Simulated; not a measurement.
System: SiC (P6_3mc).

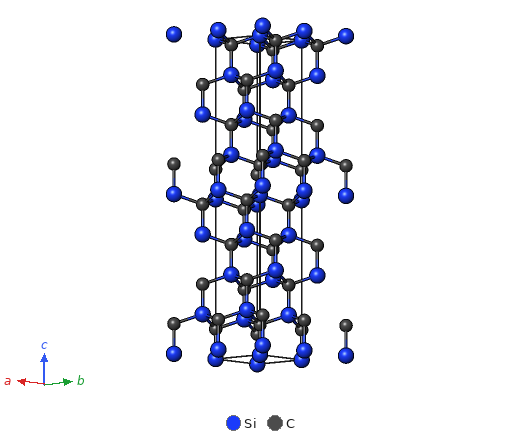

The structure (silicon blue, carbon dark grey). Bonds to atoms that aren't drawn are left out. 2×2×1 cells are drawn. Some periodic images of atoms are drawn too.

The structure is hexagonal, space group P6_3mc (No. 186). Conventional cell: a = 3.079 Å, b = 3.079 Å, c = 20.146 Å, α = 90.00°, β = 90.00°, γ = 120.00°. Nearest to Si lie 4 C at 1.88 to 1.89 Å. Si has 4 C at 1.88 to 1.89 Å nearest. Nearest to C lie 4 Si at 1.88 to 1.89 Å. Nearest to C lie 4 Si at 1.88 to 1.89 Å. Farther neighbours are not listed.

```yaml
crystal:
  lattice:
    - [3.07900, 0.00000, 0.00000]
    - [-1.53950, 2.66649, 0.00000]
    - [0.00000, 0.00000, 20.14600]
  atoms:
    - { symbol: Si, position: [0.33333, 0.66667, 0.25000] }
    - { symbol: Si, position: [0.66667, 0.33333, 0.75000] }
    - { symbol: Si, position: [0.33333, 0.66667, 0.62500] }
    - { symbol: Si, position: [0.66667, 0.33333, 0.12500] }
    - { symbol: Si, position: [0.00000, 0.00000, 0.00000] }
    - { symbol: Si, position: [0.00000, 0.00000, 0.50000] }
    - { symbol: Si, position: [0.33333, 0.66667, 0.87500] }
    - { symbol: Si, position: [0.66667, 0.33333, 0.37500] }
    - { symbol: C, position: [0.33333, 0.66667, 0.96900] }
    - { symbol: C, position: [0.66667, 0.33333, 0.46900] }
    - { symbol: C, position: [0.00000, 0.00000, 0.09400] }
    - { symbol: C, position: [0.00000, 0.00000, 0.59400] }
    - { symbol: C, position: [0.33333, 0.66667, 0.34400] }
    - { symbol: C, position: [0.66667, 0.33333, 0.84400] }
    - { symbol: C, position: [0.33333, 0.66667, 0.71900] }
    - { symbol: C, position: [0.66667, 0.33333, 0.21900] }
```

The cell and positions come from the Crystallography Open Database and are kept as given unless a step says otherwise. PAW set soft_2, made with PBE.

Gaps computed with an electronic-structure code without a self-energy: r2SCAN 2.14 eV and PBE0 3.38 eV. The mean ε∞ by r2SCAN perturbation theory is 6.59.

Estimate the G0W0@r2SCAN gap with 6×6×2 mesh, 907 empty bands, screening to 180 eV, default PAW files.

About 2.81 eV: on its mesh the run moves the gap from 2.14 eV by +0.68 eV. Among the scalar-relativistic levels given, PBE0 is nearest (+0.57 eV). One-shot corrections scale roughly with one over ε∞, here 0.15. Bands and cutoff are finite, so the gap is not at the basis limit. The miss can reach some tenths of an eV and take either sign; the mesh is an error of its own.

Measured cost of this study's runs, whether or not they are used above (SiC, 16 atoms), all on 1 × NVIDIA H100 80GB HBM3 (shared by up to 6 runs) with 3 threads of AMD EPYC 7R13 (Zen 3), shared host:

| run | level | k-mesh | cutoff | empty bands | screening cutoff | frequencies | wall time |
| --- | --- | --- | --- | --- | --- | --- | --- |
| SCF and bands | r2SCAN | 12×12×2 | 500 eV | – | – | – | 17 s |
| G0W0 | r2SCAN | 6×6×2 | 500 eV | 907 | 180 eV | contour deformation | 2.9 min |
| dielectric response | r2SCAN | 9×9×2 | 500 eV | – | – | – | 72 s |
| SCF and bands | PBE0 | 6×6×2 | 420 eV | – | – | – | 45 s |

[Paths, hosts, dates, memory and timing lines, banners, echoed tables and standing remarks are left out of the program output.]

[Logs are printed without paths, hosts, clocks, repeated set-up lines and the standing remarks that a program may print on its own settings, such as how far it seeks lower states.]

[Runs of the session that timed out or met a known fault of the program may be left out.]

[Cells called generated may have been cut or substituted from an entry of the Crystallography Open Database or the Materials Project.]

[Hosts, paths, dates, database ids (printed as entryN), source tags and the programs' standing remarks are cut or masked in the printed files.]
